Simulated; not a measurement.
# CH6Si (singlet): trial inputs and their diagnosis at a displaced geometry (v2)

3 inputs are run for CH6Si (singlet) as typed; the log has to tell whether the result can be used and what must change.

Program: an electronic-structure code, Gaussian basis. Level of theory: the settings change from run to run. These are calculated values, not measurements.

9 further runs of the same task are left out: 1 that didn't finish, 8 set aside as unsound or not needed.

### Step 1. What is computed

The geometry is a PBE0/def2-TZVP stationary point (not a proven minimum) with its atoms shifted at random (size 0.100 Å).

8 atoms, charge 0, spin multiplicity 1.

Atoms are counted from 1 here; the program's logs count them from 0.

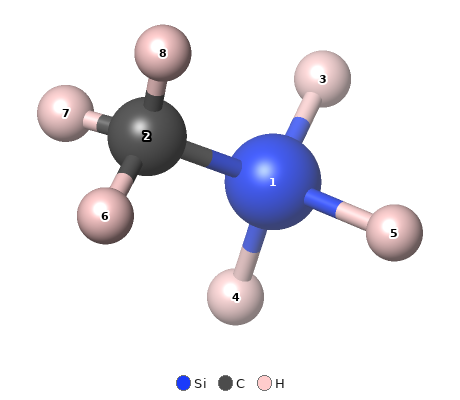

The geometry (silicon blue, carbon dark grey, hydrogen pink); atoms are numbered from 1 in the order of the file.

### Step 2. Try 1

in.yaml reads:

```yaml
crystal:
  periodic: [false, false, false]
  atoms:
    - {symbol: Si, position_ang: [-0.549993, 0.002496, -0.000818]}
    - {symbol: C, position_ang: [1.156333, 0.019486, 0.009578]}
    - {symbol: H, position_ang: [-1.171320, 1.367840, 0.008235]}
    - {symbol: H, position_ang: [-1.077810, -0.779747, 1.223858]}
    - {symbol: H, position_ang: [-1.182454, -0.789703, -1.289751]}
    - {symbol: H, position_ang: [1.739132, -1.086261, -0.068443]}
    - {symbol: H, position_ang: [1.594589, 0.412138, 0.851648]}
    - {symbol: H, position_ang: [1.644057, 0.573995, -0.816887]}
basis:
  gaussian: {orbitals: cc-pVDZ}
correlation: {active_space: {ras: {orbitals: [7, 0, 49], electrons: 11, max_holes: 2, max_particles: 2}, fixed_orbitals: true}}
accuracy: high
```

On the command line:

```
$ dft run in.yaml --threads 1 --pin off --events-out ev --progress --plain --max-ram 2393MiB
```

Output:

```text
Functional definition: HF
  name "HF"
  cite "Fock, Z. Phys. 61, 126 (1930) doi:10.1007/BF01340294"
  parent pbe
  exchange = exact_x
  correlation = 0
1488 factors; integrals over basis functions are off by at most 3.9e-9 eV
mean field evaluation 1: about -8985.1880 eV, gradient 2.1e1 eV
mean field evaluation 2: about -8985.1961 eV, gradient 2.1e1 eV
mean field evaluation 4: about -8986.5479 eV, gradient 2.1e0 eV
mean field evaluation 8: about -8986.5669 eV, gradient 2.7e-4 eV
mean field -8986.56691783 eV, -330.2502429165 hartree, gradient 7.9e-9 eV, S^2 0.000000; 0 other end points of the search recorded, 0 dependent functions left out
reference -8986.56691783 eV, -330.2502429165 hartree; 13, 13 occupied and 49, 49 virtual orbitals, 1488 factors
Error: 11 electrons in 56 orbitals form no window around the highest filled level of the reference
```

Wall time 1.1 s (1 thread of Arm Neoverse V1, shared host).

Diagnosis: The run stopped with an error. The electron count of the restricted space is wrong. Cure: count the correlated electrons again.

### Step 3. Try 2

in.yaml reads:

```yaml
crystal:
  periodic: [false, false, false]
  atoms:
    - {symbol: Si, position_ang: [-0.549993, 0.002496, -0.000818]}
    - {symbol: C, position_ang: [1.156333, 0.019486, 0.009578]}
    - {symbol: H, position_ang: [-1.171320, 1.367840, 0.008235]}
    - {symbol: H, position_ang: [-1.077810, -0.779747, 1.223858]}
    - {symbol: H, position_ang: [-1.182454, -0.789703, -1.289751]}
    - {symbol: H, position_ang: [1.739132, -1.086261, -0.068443]}
    - {symbol: H, position_ang: [1.594589, 0.412138, 0.851648]}
    - {symbol: H, position_ang: [1.644057, 0.573995, -0.816887]}
basis:
  gaussian: {orbitals: cc-pVDZ, fitting: {mean_field: def2-universal-jkfit}}
magnetization: {spin_polarized: false}
hamiltonian: {xc: {name: PBE0}}
correlation: {method: mp2, frozen_orbitals: {Si: 9}}
```

The command is unchanged.

Output:

```text
Functional definition: PBE0
  name "PBE0"
  cite "Adamo & Barone, J. Chem. Phys. 110, 6158 (1999) doi:10.1063/1.478522"
  cite "Perdew, Burke & Ernzerhof, Phys. Rev. Lett. 77, 3865 (1996) doi:10.1103/PhysRevLett.77.3865"
  parent pbe
  parameter a = 0.25
  parameter kappa = 0.804
  parameter beta = 0.06672455060314922
  exchange = (1 - a)*pbe_x(kappa = kappa, mu = beta*pi^2/3) + a*exact_x
  correlation = pbe_c(beta = beta)
Error: "frozen_orbitals" has no count for C
```

Wall time 0.06 s (1 thread of Arm Neoverse V1, shared host).

Diagnosis: The run was refused. The frozen-orbital counts are incomplete or too large. To mend it, leave frozen_orbitals out, or give each element a count that its core has.

### Step 4. Try 3

in.yaml reads:

```yaml
crystal:
  periodic: [false, false, false]
  atoms:
    - {symbol: Si, position_ang: [-0.549993, 0.002496, -0.000818]}
    - {symbol: C, position_ang: [1.156333, 0.019486, 0.009578]}
    - {symbol: H, position_ang: [-1.171320, 1.367840, 0.008235]}
    - {symbol: H, position_ang: [-1.077810, -0.779747, 1.223858]}
    - {symbol: H, position_ang: [-1.182454, -0.789703, -1.289751]}
    - {symbol: H, position_ang: [1.739132, -1.086261, -0.068443]}
    - {symbol: H, position_ang: [1.594589, 0.412138, 0.851648]}
    - {symbol: H, position_ang: [1.644057, 0.573995, -0.816887]}
basis:
  gaussian: {orbitals: def2-mTZVP}
magnetization: {spin_polarized: false, initial_magnetization: 6}
correlation: {method: ccsd, electrons: outside_noble_gas}
```

Launched as before.

Output:

```text
Functional definition: HF
  name "HF"
  cite "Fock, Z. Phys. 61, 126 (1930) doi:10.1007/BF01340294"
  parent pbe
  exchange = exact_x
  correlation = 0
576 factors; integrals over basis functions are off by at most 1.3e-3 eV
mean field evaluation 1: about -8958.3421 eV, gradient 2.0e1 eV
mean field evaluation 2: about -8958.3465 eV, gradient 2.0e1 eV
mean field evaluation 4: about -8961.9537 eV, gradient 7.2e0 eV
mean field evaluation 8: about -8963.2439 eV, gradient 1.4e0 eV
mean field evaluation 16: about -8963.8664 eV, gradient 9.8e-5 eV
mean field evaluation 32: about -8963.8517 eV, gradient 8.0e-1 eV
mean field evaluation 64: about -8962.9945 eV, gradient 4.1e-2 eV
mean field evaluation 96: about -8960.8909 eV, gradient 3.8e0 eV
mean field evaluation 128: about -8963.1952 eV, gradient 2.7e-1 eV
mean field evaluation 160: about -8962.2392 eV, gradient 4.5e0 eV
mean field evaluation 192: about -8963.3079 eV, gradient 4.6e-2 eV
mean field evaluation 224: about -8962.5747 eV, gradient 8.5e-1 eV
mean field evaluation 256: about -8962.6198 eV, gradient 1.4e-1 eV
mean field evaluation 288: about -8962.7500 eV, gradient 2.0e-2 eV
mean field evaluation 320: about -8960.1509 eV, gradient 7.1e0 eV
mean field evaluation 352: about -8961.2492 eV, gradient 3.9e0 eV
mean field evaluation 384: about -8960.1270 eV, gradient 9.9e0 eV
mean field evaluation 416: about -8961.7182 eV, gradient 9.5e0 eV
mean field evaluation 448: about -8963.1623 eV, gradient 3.9e-1 eV
mean field evaluation 480: about -8962.9868 eV, gradient 6.2e-4 eV
mean field -8963.86639693 eV, -329.4160141604 hartree, gradient 2.8e-6 eV, S^2 12.000000; 16 other end points of the search recorded, 0 dependent functions left out
mean field evaluation 512: about -8963.9223 eV, gradient 7.2e-2 eV
mean field evaluation 544: about -8961.6680 eV, gradient 3.6e0 eV
mean field evaluation 576: about -8963.9220 eV, gradient 2.0e-1 eV
determinant -8963.86639693 eV, -329.4160141604 hartree, with singles and doubles -8970.26791499 eV, -329.6512656101 hartree
determinant -8963.30810944 eV, -329.3954974736 hartree, with singles and doubles -8969.72529905 eV, -329.6313248418 hartree
determinant -8963.21487995 eV, -329.3920713531 hartree, with singles and doubles -8969.86098294 eV, -329.6363111328 hartree
determinant -8962.99298471 eV, -329.3839168531 hartree, with singles and doubles -8969.49056241 eV, -329.6226984294 hartree
determinant -8962.98680682 eV, -329.3836898201 hartree, with singles and doubles -8970.04755532 eV, -329.6431675415 hartree
determinant -8962.95450883 eV, -329.3825028906 hartree, with singles and doubles -8969.86112543 eV, -329.6363163692 hartree
determinant -8962.85602522 eV, -329.3788836847 hartree, with singles and doubles -8969.19240839 eV, -329.6117414713 hartree
determinant -8962.74997320 eV, -329.3749863450 hartree, with singles and doubles -8969.54371793 eV, -329.6246518590 hartree
determinant -8963.86639693 eV, -329.4160141604 hartree, with singles and doubles -8970.28570763 eV, -329.6519194775 hartree
determinant -8963.30810944 eV, -329.3954974736 hartree, with singles and doubles -8969.81500417 eV, -329.6346214444 hartree
determinant -8963.21487995 eV, -329.3920713531 hartree, with singles and doubles -8969.89337948 eV, -329.6375016838 hartree
determinant -8962.98680682 eV, -329.3836898201 hartree, with singles and doubles -8970.18960644 eV, -329.6483878238 hartree
determinant -8962.95450883 eV, -329.3825028906 hartree, with singles and doubles -8970.14165169 eV, -329.6466255190 hartree
6 core orbitals not correlated: weight in the atoms' cores, before any rotation towards them, 1.000 or more for the frozen orbitals, at most 0.000 for the correlated occupied ones
reference -8963.86639693 eV, -329.4160141604 hartree; 10, 4 occupied and 43, 49 virtual orbitals, 576 factors
second order -5.40001095 eV of doubles, -0.02888529 eV of singles
cycle   1  -6.41930975 eV  change    9.5e-7 eV  update   4.8e-6
Total energy: -8970.28570669 eV, -329.6519194426 hartree
```

Run time: 33 s. Hardware: 1 thread of Arm Neoverse V1, shared host.

What is wrong: The run converged, which proves nothing about the input. Far too many unpaired electrons are asked for. Its energy belongs to the state of multiplicity 7, not to the singlet that was meant. To mend it, set initial_magnetization to that of the wanted state.

### Step 5. How the runs ended

```tsv
try	level	ended	cause	time
1	CISD/cc-pVDZ	stopped by an error	the electron count of the restricted space is wrong	1.1 s
2	MP2/cc-pVDZ	refused	the frozen-orbital counts are incomplete or too large	0.06 s
3	CCSD on ROHF/def2-mTZVP	converged	far too many unpaired electrons are asked for	33 s
```

1 stopped by an error, 1 refused, 1 converged. The input that converges on a wrong geometry or spin is the dangerous one: no error points at it, so geometry and ⟨S²⟩ have to be checked.
